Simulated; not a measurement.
# ZnSe: geometry relaxation

- system: ZnSe (2 atoms in the cell)
- method: DFT LDA, scalar-relativistic, plane waves, PAW, no spin polarisation

The structure derives from an entry of the Crystallography Open Database. It belongs to a series of runs on one base structure; here: relaxed at 1 GPa. Figures and captions count atoms from 1; the log counts them from 0 in places.

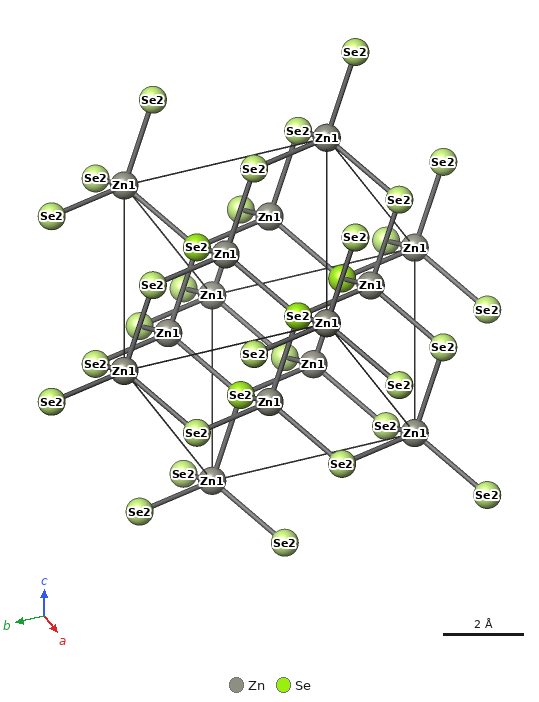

Figure 1. The input geometry (ball-and-stick view of the cell 4 times as large as that of the calculation, set on its symmetry axes, seen at an oblique angle; neighbours outside the cell are drawn fainter; atoms are numbered from 1 in the order of the input). Near neighbours in the crystal (not all of them lie inside the picture): Zn has 4 Se at 2.41 Å; Se has 4 Zn at 2.41 Å.

Results in brief

| quantity | value |
| --- | --- |
| outcome | converged |
| space group (tolerance 0.01 Å) | F-43m (216) |
| electrons treated | 28 |
| free energy | −8630.8484 eV |
| Fermi energy | 7.407 eV |
| gap on the k-point mesh | 1.31 eV |
| pressure | 1.01 GPa |
| final volume | 42.56 Å³ |
| largest force (length of the vector) at the end | under 0.001 eV/Å |
| final cell | a = 3.919 Å, b = 3.919 Å, c = 3.919 Å, α = 60.00°, β = 60.00°, γ = 60.00° |
| hardware | 1 thread of Intel Xeon @ 2.50GHz (Skylake/Cascade Lake), 189 GiB of memory available, shared host |
| wall time | 25 s |
| peak memory | 0.34 GiB |

The input
```yaml
crystal:
  lattice:
    - [0.0, 2.7837680022, 2.7837680022]
    - [2.7837680022, 0.0, 2.7837680022]
    - [2.7837680022, 2.7837680022, 0.0]
  atoms:
    - { symbol: Zn, position: [0.0, 0.0, 0.0] }
    - { symbol: Se, position: [0.75, 0.75, 0.75] }
basis:
  ecutwfc: 420
kpoints:
  mp_grid: { grid: [8, 8, 8] }
hamiltonian:
  xc: lda
scf:
  occupations: { method: fixed }
output:
  forces: true
  stress: true
  eigenvalues: true
relax:
  adjacent_minimum: "off"
  f_tol: 0.001
  max_steps: 60
  cell: { stress_tol: 0.02, p_target: 1.0 }
```

Launched with:
```bash
dft run input.yaml --threads 1 --pin off --max-ram 3072MiB --backend cpu --events-out ev --progress --plain --runs-dir out
```

What the program printed
```
Engine: dft, x86_64-unknown-linux-gnu
Pseudopotentials: kind: paw
Pseudopotential: Zn, paw, valence charge 12, recommended cutoff 420 eV (normal), Zn.paw
Pseudopotential: Se, paw, valence charge 16, recommended cutoff 420 eV (normal), Se.paw
Functional definition: SPW92
  exchange = slater_x
  correlation = pw_c
Crystal: 2 atoms, lattice volume = 43.145 Å³
Basis set: ecut = 420 eV, 869 PW (Γ)
Bands: 18, of which v1, the nominal top of the filled ones, is band 14 counted from 1 (13 counted from 0)
Symmetry: 24 space group operations
Space group: F-43m (ITA 216), of the structure as read, at distance tolerance 3.5e-5 Å
k-points: 29 of 512 (time reversal used)
Non-local potential: Zn, projectors of the file, l = 0: 2, l = 1: 2, l = 2: 3, l = 3: 1
Non-local potential: Se, projectors of the file, l = 0: 2, l = 1: 2, l = 2: 3, l = 3: 1
PAW form: soft (Blöchl's): semilocal exchange-correlation on the pseudo side does not see the compensation charge
PAW frozen core: Zn, regenerated for the run's functional, and the local potential with it (the file was generated under x = pbe(κ = 0.804, μ = 0.2195149727645171), c = pbe(β = 0.06672455060314922))
PAW frozen core: Se, regenerated for the run's functional, and the local potential with it (the file was generated under x = pbe(κ = 0.804, μ = 0.2195149727645171), c = pbe(β = 0.06672455060314922))
PAW one-centre angular grid: Zn, 590 points (default); XC on 64 Gauss nodes
PAW one-centre angular grid: Se, 590 points (default); XC on 64 Gauss nodes
Initial density: superposition of atomic densities (neutral atoms: chi_scale 0, normalization atom), corrected by the library's trained network
Initial wavefunctions: pseudopotential atomic-orbital guess
Functional: x = slater, c = lda
SCF iter   1: F=—  HF=-8630.852605 eV  |F-HF|=—  |Δ(HF+E_count)|=         —  Δρ=5.37e-3  dr2=6.95e-3  ethr=1.77e-3  ⟨swp⟩=4.8  Hψ=2411  notcnv=0  defer=50
preconditioner: auto → none  [insulator: Δε(μ)=1.216 eV  Ē_g=12.128 eV  n_scr=14 (ndim 8)  ℏωp=24.0 eV  f_vac=0.102  ε∞_Penn≈4.9]
SCF iter   2: F=—  HF=-8630.850460 eV  |F-HF|=—  |Δ(HF+E_count)|=   2.15e-3  Δρ=2.02e-3  dr2=8.63e-4  ethr=2.48e-5  ⟨swp⟩=2.1  Hψ=1053  notcnv=0  defer=53
SCF iter   3: F=—  HF=-8630.850355 eV  |F-HF|=—  |Δ(HF+E_count)|=   1.05e-4  Δρ=1.46e-3  dr2=4.00e-4  ethr=3.08e-6  ⟨swp⟩=2.0  Hψ=817  notcnv=0  defer=53
SCF iter   4: F=—  HF=-8630.850248 eV  |F-HF|=—  |Δ(HF+E_count)|=   1.07e-4  Δρ=2.54e-4  dr2=2.21e-5  ethr=1.43e-6  ⟨swp⟩=2.0  Hψ=813  notcnv=0  defer=52
SCF iter   5: F=—  HF=-8630.850237 eV  |F-HF|=—  |Δ(HF+E_count)|=   1.10e-5  Δρ=2.05e-5  dr2=1.89e-7  ethr=7.88e-8  ⟨swp⟩=2.0  Hψ=769  notcnv=0
SCF iter   6: F=-8630.850237 eV  HF=-8630.850237 eV  |F-HF|=2.89e-8  |Δ(HF+E_count)|=   5.21e-8  Δρ=4.94e-6  dr2=6.47e-9  ethr=3.57e-10  ⟨swp⟩=7.0  Hψ=2529  notcnv=0
SCF 1 converged in 6 iterations: F = -8630.850237 eV  dr2 = 6.47e-9
  greatest PAW one-centre occupation: 1.000 electrons in one spin orbital (limit 2), on the Se atom at site 1 (counted from 0), in its partial waves of l = 2
relax step   1: F+E_penalty+E_count = -8630.85023706 eV  Δ(F+E_penalty+E_count) = +0.000e0 eV  max|allowed force component| = 1.596e-16 eV/Å  Δτ_max = 0.0000 Å  P = -0.003 GPa  Ω = 43.145 Å³  (6 SCF iters, dr2 threshold 1.00e-7 eV, accepted)
Crystal: 2 atoms, lattice volume = 42.708 Å³
Initial density: handed on by an earlier stage of this run
Initial wavefunctions: those handed on with the density
iter 1 solved again at ethr=2.72e-7 eV; its pass at ethr=3.10e-3 eV (dr2=7.61e-5 eV) is discarded
SCF iter   1: F=—  HF=-8630.849393 eV  |F-HF|=—  |Δ(HF+E_count)|=         —  Δρ=3.87e-4  dr2=6.40e-5  ethr=2.72e-7  ⟨swp⟩=3.0  Hψ=2780  notcnv=0  defer=53
preconditioner: auto → none  [insulator: Δε(μ)=1.293 eV  Ē_g=12.203 eV  n_scr=14 (ndim 8)  ℏωp=24.1 eV  f_vac=0.087  ε∞_Penn≈4.9]
SCF iter   2: F=—  HF=-8630.849374 eV  |F-HF|=—  |Δ(HF+E_count)|=   1.86e-5  Δρ=2.14e-4  dr2=1.23e-5  ethr=2.28e-7  ⟨swp⟩=1.6  Hψ=666  notcnv=0  defer=53
SCF iter   3: F=—  HF=-8630.849374 eV  |F-HF|=—  |Δ(HF+E_count)|=   5.03e-7  Δρ=1.24e-4  dr2=4.36e-6  ethr=4.41e-8  ⟨swp⟩=2.0  Hψ=758  notcnv=0  defer=53
SCF iter   4: F=-8630.849371 eV  HF=-8630.849371 eV  |F-HF|=5.61e-8  |Δ(HF+E_count)|=   2.60e-6  Δρ=2.11e-5  dr2=1.20e-7  ethr=7.14e-10  ⟨swp⟩=6.6  Hψ=3030  notcnv=0
SCF 2 converged in 4 iterations: F = -8630.849371 eV  dr2 = 1.20e-7
relax step   2: F+E_penalty+E_count = -8630.84937132 eV  Δ(F+E_penalty+E_count) = +8.657e-4 eV  max|allowed force component| = 4.597e-17 eV/Å  Δτ_max = 0.0000 Å  P = +0.743 GPa  Ω = 42.708 Å³  energy of the carried Pulay correction = +1.343e-4 eV  (4 SCF iters, dr2 threshold 2.00e-7 eV, accepted)
Crystal: 2 atoms, lattice volume = 42.560 Å³
iter 1 solved again at ethr=3.34e-8 eV; its pass at ethr=3.10e-3 eV (dr2=9.34e-6 eV) is discarded
SCF iter   1: F=—  HF=-8630.848610 eV  |F-HF|=—  |Δ(HF+E_count)|=         —  Δρ=1.42e-4  dr2=7.43e-6  ethr=3.34e-8  ⟨swp⟩=3.0  Hψ=2741  notcnv=0  defer=26
preconditioner: auto → none  [insulator: Δε(μ)=1.307 eV  Ē_g=12.219 eV  n_scr=14 (ndim 8)  ℏωp=24.1 eV  f_vac=0.087  ε∞_Penn≈4.9]
SCF iter   2: F=—  HF=-8630.848608 eV  |F-HF|=—  |Δ(HF+E_count)|=   1.92e-6  Δρ=7.30e-5  dr2=1.46e-6  ethr=2.66e-8  ⟨swp⟩=1.0  Hψ=522  notcnv=0  defer=27
SCF iter   3: F=—  HF=-8630.848608 eV  |F-HF|=—  |Δ(HF+E_count)|=   1.89e-7  Δρ=2.63e-5  dr2=1.77e-7  ethr=5.22e-9  ⟨swp⟩=2.3  Hψ=806  notcnv=0  defer=30
SCF iter   4: F=-8630.848608 eV  HF=-8630.848608 eV  |F-HF|=1.60e-8  |Δ(HF+E_count)|=   1.11e-7  Δρ=8.38e-6  dr2=1.94e-8  ethr=5.88e-10  ⟨swp⟩=6.8  Hψ=2701  notcnv=0
SCF 3 converged in 4 iterations: F = -8630.848608 eV  dr2 = 1.94e-8
relax step   3: F+E_penalty+E_count = -8630.84860814 eV  Δ(F+E_penalty+E_count) = +7.632e-4 eV  max|allowed force component| = 5.435e-17 eV/Å  Δτ_max = 0.0000 Å  P = +1.006 GPa  Ω = 42.560 Å³  energy of the carried Pulay correction = +1.802e-4 eV  (4 SCF iters, dr2 threshold 1.65e-7 eV, accepted)
Initial wavefunctions: pseudopotential atomic-orbital guess (no wavefunctions were taken with the density)
iter 1 solved again at ethr=2.53e-8 eV; its pass at ethr=3.10e-3 eV (dr2=7.08e-6 eV) is discarded
SCF iter   1: F=—  HF=-8630.848425 eV  |F-HF|=—  |Δ(HF+E_count)|=         —  Δρ=2.10e-5  dr2=6.49e-8  ethr=2.53e-8  ⟨swp⟩=3.5  Hψ=3859  notcnv=0  defer=52
preconditioner: auto → none  [insulator: Δε(μ)=1.307 eV  Ē_g=12.218 eV  n_scr=14 (ndim 8)  ℏωp=24.1 eV  f_vac=0.088  ε∞_Penn≈4.9]
SCF iter   2: F=—  HF=-8630.848426 eV  |F-HF|=—  |Δ(HF+E_count)|=   3.25e-7  Δρ=1.25e-5  dr2=2.36e-8  ethr=2.32e-10  ⟨swp⟩=2.0  Hψ=899  notcnv=0  defer=40
SCF iter   3: F=—  HF=-8630.848426 eV  |F-HF|=—  |Δ(HF+E_count)|=   2.49e-9  Δρ=2.78e-6  dr2=2.42e-9  ethr=8.43e-11  ⟨swp⟩=2.0  Hψ=785  notcnv=0  defer=40
SCF iter   4: F=—  HF=-8630.848426 eV  |F-HF|=—  |Δ(HF+E_count)|=   2.11e-9  Δρ=1.31e-6  dr2=3.56e-10  ethr=8.64e-12  ⟨swp⟩=2.0  Hψ=931  notcnv=0  defer=40
SCF iter   5: F=—  HF=-8630.848426 eV  |F-HF|=—  |Δ(HF+E_count)|=  1.11e-10  Δρ=2.69e-7  dr2=1.47e-11  ethr=1.27e-12  ⟨swp⟩=2.0  Hψ=754  notcnv=0  defer=40
SCF iter   6: F=-8630.848426 eV  HF=-8630.848426 eV  |F-HF|=1.82e-12  |Δ(HF+E_count)|=    0.00e0  Δρ=7.43e-8  dr2=5.89e-13  ethr=1.00e-12  ⟨swp⟩=7.4  Hψ=2751  notcnv=0
SCF 4 converged in 6 iterations: F = -8630.848426 eV  dr2 = 5.89e-13
relax step   4: F+E_penalty+E_count = -8630.84842564 eV  Δ(F+E_penalty+E_count) = +1.825e-4 eV  max|allowed force component| = 6.418e-17 eV/Å  Δτ_max = 0.0000 Å  P = +1.007 GPa  Ω = 42.560 Å³  stress off target by 6.68e-3 GPa  SCF on the basis re-selected at this cell (its energy is not comparable with the rows above)  (6 SCF iters)
```

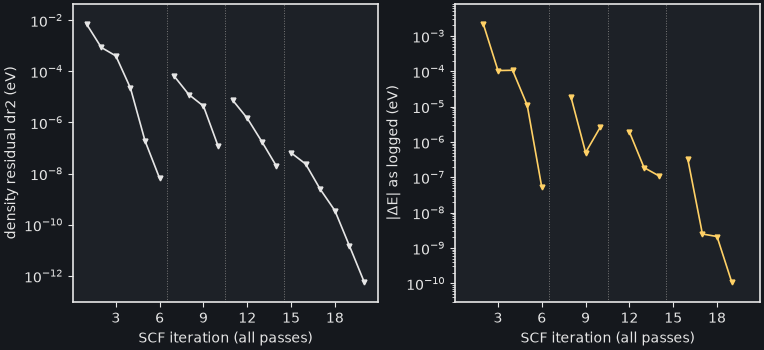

Figure 2. Convergence of the self-consistent field: density residual dr2 and size of the energy change against the SCF iteration. The dotted lines part the SCF passes of the relaxation: geometry steps, rejected trials and re-solves on a re-selected basis. The passes take 6, 4, 4 and 6 iterations.

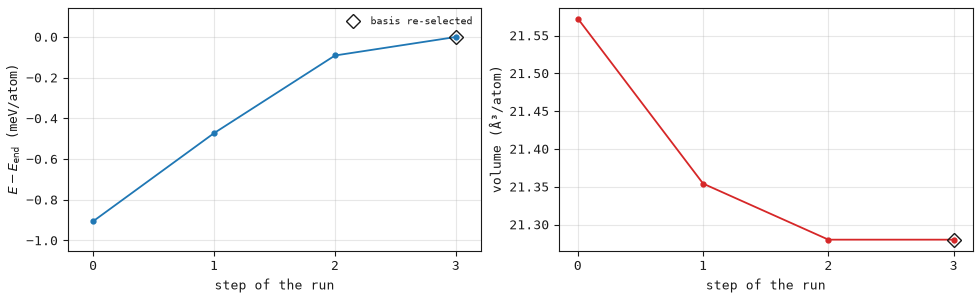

Figure 3. Progress of the relaxation, step by step (the first geometry is step 0 here and step 1 in the log). The energy rises by 0.8 meV per atom in 2 geometry steps. With the target pressure of 1 GPa, the enthalpy E + pV changes by −1.0 meV per atom. All forces vanish by symmetry, so only the cell relaxes. Pressure: 0.00 GPa at the start and 1.01 GPa at the end. The atoms keep their places relative to the cell (all moves are under 0.005 Å). Cell: a = b = c 5.568 → 5.542 Å (−0.5 %). Volume −1.4 %. Among the contacts that change: Zn1–Se2 2.411 → 2.400 Å. The space group stays F-43m (No. 216). A last SCF at the same geometry on a re-selected plane-wave basis shifts the energy by +0.1 meV per atom. (Atoms are counted from 1 in the order of the input.)

```
basis re-selected at this cell: Δ(F+E_penalty+E_count) = +1.825e-4 eV, ΔP = +0.000 GPa vs the last step (what re-selecting the basis moved, of the pressure what is left beyond the Pulay correction that the steps carried, after the strain that the cell walked since its last selection, with what the two solves' SCF thresholds leave and, on support functions, any second-order correction that the steps lacked; it is no measure of the basis error at this ecutwfc). This SCF's stress stands 6.68e-3 GPa from its target on what of the cell is left free (relax.cell.stress_tol is 2.00e-2 GPa) and its largest allowed force component is 6.42e-17 eV/Å (relax.f_tol is 1.00e-3 eV/Å): within both
SCF converged after 6 iterations
Free energy (F): -8630.848426 eV
Harris-Foulkes:  -8630.848426 eV  (|F-HF|=1.82e-12)
Internal energy: -8630.848426 eV  (E = F + TS)
E sigma→0 (E₀):  -8630.848426 eV
Fermi energy:    7.407368 eV
--- Per-component energies (eV) ---
  E_band       = -373.115648
  E_kinetic    = 252.502910
  E_local      = -4302.162155  (includes V_loc(G=0)·N_el)
  E_nonlocal   = 27.214949
  E_hartree    = 1993.041536
  E_xc         = -240.028349
  E_vxc        = -153.194892  (∫ρ·V_xc dr)
  E_paw        = -3582.715654  (= ΣΔE_a)
  E_vpaw       = -183.558612  (= ΣTr[D̂ρ^β])
  E_aug_tail   = -0.000901  (compensation charges beyond the density's cutoff)
  E_ewald      = -2782.475266
  E_core_change = 3.774504  (= ΣΔE_core)
  E_smearing   = -0.000000  (= −TS)
  E_closure    = 0.000000  (closes the sum)
  Σ components = -8630.848426   (vs F -8630.848426, Δ=0.00e0)
--- Forces (eV/Å), atoms counted from 1 ---
  atom   1  Zn    -0.00000000     0.00000000     0.00000000
  atom   2  Se     0.00000000    -0.00000000    -0.00000000
  max |Σ_I F_I| component: 8.44e-17 eV/Å
--- Stress (GPa, compression-positive) ---
        1.006682      -0.000000       0.000000
        0.000000       1.006682       0.000000
        0.000000       0.000000       1.006682
  P = ⅓ Tr σ = 1.0067 GPa (10.067 kbar)
--- Band table (eV; the first three rows and the last of 29) ---
  k-point 0: bands = ["-39.7878", "-39.7878", "-39.7878", "-39.7820", "-39.7820", "-6.3657", "0.4844", "0.4844", "0.4844", "0.9077", "0.9077", "7.4074", "7.4074", "7.4074", "8.7143", "13.1003", "13.1003", "13.1003"]
  k-point 1: bands = ["-39.7878", "-39.7878", "-39.7878", "-39.7820", "-39.7820", "-6.2514", "0.4871", "0.5026", "0.5026", "0.9058", "0.9058", "5.9842", "7.2335", "7.2335", "9.7345", "13.0663", "13.3785", "13.3785"]
  k-point 2: bands = ["-39.7878", "-39.7877", "-39.7877", "-39.7819", "-39.7819", "-5.9524", "0.5349", "0.5423", "0.5423", "0.9073", "0.9073", "4.1170", "6.8670", "6.8670", "10.1368", "13.7794", "13.7794", "14.0081"]
  k-point 28: bands = ["-39.7877", "-39.7876", "-39.7873", "-39.7820", "-39.7818", "-5.1389", "0.6026", "0.7221", "0.8612", "0.8734", "1.2661", "2.3242", "4.3236", "4.3819", "12.7561", "13.1640", "14.3681", "14.9676"]
--- Relaxed structure (3 steps of the walk, 3 accepted, 1 SCFs on fresh bases) ---
  F+E_penalty+E_count = -8630.84842564 eV   max|allowed force component| = 6.418e-17 eV/Å   (the final SCF, on the basis selected at the relaxed cell)
  cell:  # Å, volume = 42.5600 Å³
    - [7.1335208460538254e-34, 2.7711325702855207, 2.7711325702855207]
    - [2.7711325702855207, 1.282927060844254e-49, 2.7711325702855207]
    - [2.7711325702855207, 2.7711325702855207, 3.0572232197373547e-34]
  atoms:
    - { symbol: Zn, position: [3.01780402937222e-34, -3.1907647379213146e-34, -3.2664350479115433e-34] }
    - { symbol: Se, position: [0.7499999999999999, 0.7499999999999999, 0.7499999999999999] }
```

Trajectory as extended XYZ (Å, eV, eV/Å), 4 frames, from step=1 to step=4
```
2
Lattice="0.0000 2.7838 2.7838 2.7838 0.0000 2.7838 2.7838 2.7838 0.0000" Properties=species:S:1:pos:R:3:forces:R:3 step=1 energy=-8630.85024 pressure_GPa=-0.00
Zn    0.0000    0.0000    0.0000    0.0000   0.0000   0.0000
Se    4.1757    4.1757    4.1757    0.0000   0.0000   0.0000
2
Lattice="0.0000 2.7743 2.7743 2.7743 0.0000 2.7743 2.7743 2.7743 0.0000" Properties=species:S:1:pos:R:3:forces:R:3 step=2 energy=-8630.84937 pressure_GPa=0.74
Zn    0.0000    0.0000    0.0000    0.0000   0.0000   0.0000
Se    4.1615    4.1615    4.1615    0.0000   0.0000   0.0000
2
Lattice="0.0000 2.7711 2.7711 2.7711 0.0000 2.7711 2.7711 2.7711 0.0000" Properties=species:S:1:pos:R:3:forces:R:3 step=3 energy=-8630.84861 pressure_GPa=1.01
Zn    0.0000    0.0000    0.0000    0.0000   0.0000   0.0000
Se    4.1567    4.1567    4.1567    0.0000   0.0000   0.0000
2
Lattice="0.0000 2.7711 2.7711 2.7711 0.0000 2.7711 2.7711 2.7711 0.0000" Properties=species:S:1:pos:R:3:forces:R:3 step=4 energy=-8630.84843 pressure_GPa=1.01
Zn    0.0000    0.0000    0.0000    0.0000   0.0000   0.0000
Se    4.1567    4.1567    4.1567    0.0000   0.0000   0.0000
```

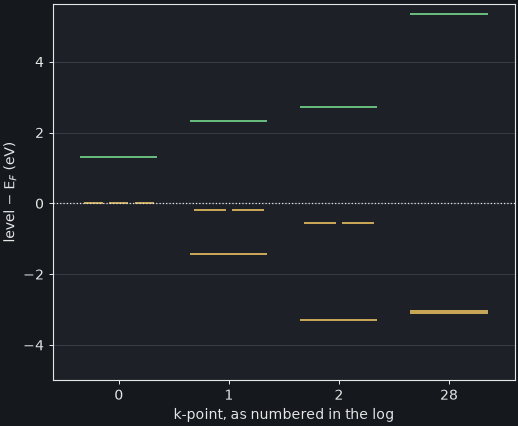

Figure 4. Kohn–Sham levels near the Fermi level (dotted) at the few k-points that the log prints; levels within 0.02 eV of each other stand side by side. Among these points the highest filled and lowest empty levels are 1.31 eV apart, which is the gap on the mesh.
